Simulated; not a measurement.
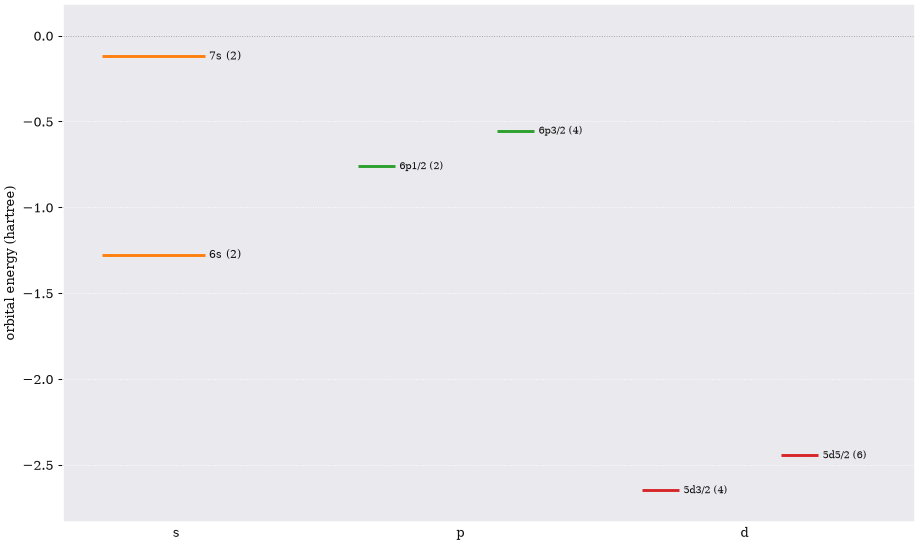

The outer levels are drawn (occupations in brackets, the lower j at the left of each column). The highest occupied level is 7s at −0.121 hartree. From the top down the occupied levels run 7s (−0.121 hartree), 6p3/2 (−0.555 hartree), 6p1/2 (−0.761 hartree), 6s (−1.28 hartree), 5d5/2 (−2.45 hartree), 5d3/2 (−2.65 hartree). Spin-orbit splittings: 6p 0.207 hartree, 5d 0.204 hartree. The measured ionisation energy (NIST) is 5.28 eV; minus the highest level, 3.28 eV, lies 38 % below it, as is usual for a semilocal functional, whose potential decays too fast.

# Ra: atomic calculation

- system: a free Ra atom in the configuration [Rn] 7s2.
- method: Dirac Kohn-Sham, PBE, spin-unpolarised, spherical densities, point nucleus (the in-house radial solver)

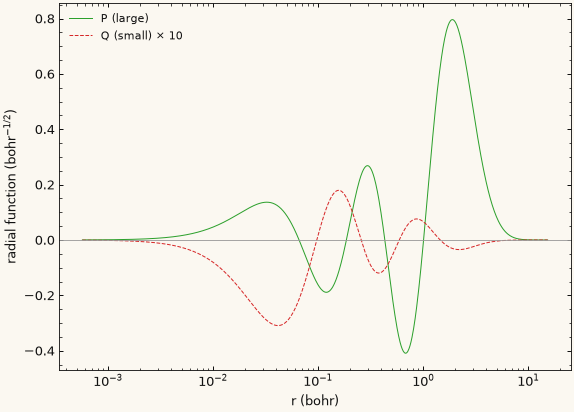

The large and small radial components of the 6p3/2 spinor. The spinor has κ = −2: the large component has l = 1 and 4 radial nodes (r = 0.0658, 0.186, 0.431 and 1.01 bohr), the small one has l = 2. The small component carries 0.013 % of the norm; ⟨r⟩ = 2.18 bohr and the eigenvalue is −15.1 eV.

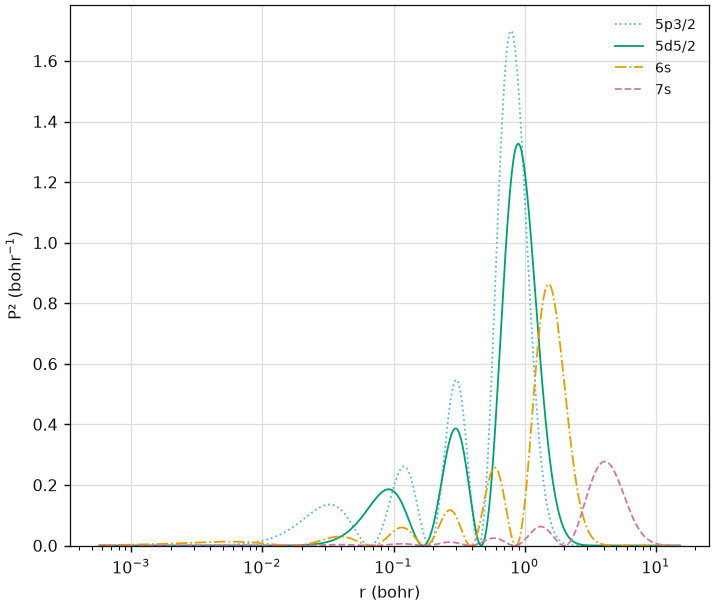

The radial probability densities P² (large components) of 7s, 6s, 5d5/2 and 5p3/2. 5p3/2: outer maximum at 0.787 bohr, ⟨r⟩ = 0.849 bohr, 3 nodes, eigenvalue −149.0 eV; 5d5/2: outer maximum at 0.893 bohr, ⟨r⟩ = 1.01 bohr, 2 nodes, eigenvalue −66.5 eV; 6s: outer maximum at 1.52 bohr, ⟨r⟩ = 1.68 bohr, 5 nodes, eigenvalue −34.7 eV; 7s: outer maximum at 4.09 bohr, ⟨r⟩ = 4.74 bohr, 6 nodes, eigenvalue −3.28 eV.

These pictures come from the run below.

### The input
```
Z 88
configuration [Rn] 7s2
relativity Dirac
functional pbe,pbe
spin unpolarised
j_filling energy
nucleus point
c 137.035999084
```

Energies in input and log are in hartree, lengths in bohr.

### The program's output
```
1s1/2   1   2.0000       -3822.78101461
2s1/2   1   2.0000        -701.77640649
2p1/2   1   2.0000        -675.54558324
2p3/2   1   4.0000        -562.47958388
3s1/2   1   2.0000        -174.03304953
3p1/2   1   2.0000        -162.16493908
3p3/2   1   4.0000        -136.42621424
3d3/2   1   4.0000        -117.39483416
3d5/2   1   6.0000        -112.06056606
4s1/2   1   2.0000         -42.68534548
4p1/2   1   2.0000         -37.42081964
4p3/2   1   4.0000         -30.86866036
4d3/2   1   4.0000         -22.41494254
4d5/2   1   6.0000         -21.19857527
4f5/2   1   6.0000         -10.13418529
4f7/2   1   8.0000          -9.83177491
5s1/2   1   2.0000          -8.86778368
5p1/2   1   2.0000          -6.91329462
5p3/2   1   4.0000          -5.47687103
5d3/2   1   4.0000          -2.64894569
5d5/2   1   6.0000          -2.44515809
6s1/2   1   2.0000          -1.27655398
6p1/2   1   2.0000          -0.76121201
6p3/2   1   4.0000          -0.55456714
7s1/2   1   2.0000          -0.12057942
Etot -25050.273898213083
Ekin 30051.10003854286
Encl -64110.99395079911
Eh 9451.32815542254
Exc -441.70814137937924
err 9.550331294007708e-10
it 15
```

### Results in brief

| quantity | value |
| --- | --- |
| outcome | converged |
| total energy | −25050.2739 hartree |
| kinetic energy | 30051.1000 hartree |
| electron–nucleus energy | −64110.9940 hartree |
| Hartree energy | 9451.3282 hartree |
| exchange–correlation energy | −441.708141 hartree |
| radius at density 0.001 e/bohr³ | 5.52 bohr |
| SCF iterations | 15 |
| hardware | 1 CPU thread, shared host |

The run behind this took 0.27 s of wall time on one thread (processor not recorded).
